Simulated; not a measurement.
# Counting the atoms in a cell of PbBrF

PbBrF, tetragonal, space group P4/nmm (No. 129), with a = 4.177 Å and c = 7.746 Å. This is the relaxed structure, by r²SCAN.

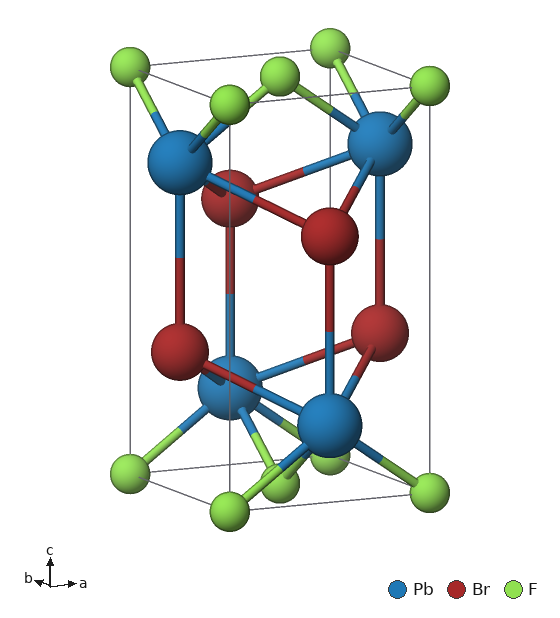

The picture shows more atoms than one cell owns: a corner is shared by eight cells, an edge by four and a face by two. That gives:

| element | place | drawn | share of each | atoms |
| --- | --- | --- | --- | --- |
| Pb | on a face | 4 | 1/2 | 2 |
| Br | on a face | 4 | 1/2 | 2 |
| F | at a corner | 8 | 1/8 | 1 |
| F | on a face | 2 | 1/2 | 1 |

So the cell holds 2 Pb, 2 Br and 2 F, which is two formula units of PbBrF.

Its volume is 135.17 Å³ and the atoms in it weigh 612.20 u, so the density is 612.20 × 1.6605 / 135.17 = 7.52 g/cm³.

The run says nothing on whether this crystal structure is the stable one.

Run time: 25 s on 4 threads of Intel Xeon Platinum 8375C at 2.90GHz (Ice Lake), shared host (cell relaxation, r2SCAN, PbBrF, 6 atoms, k-mesh 6×6×4, cutoff 500 eV).
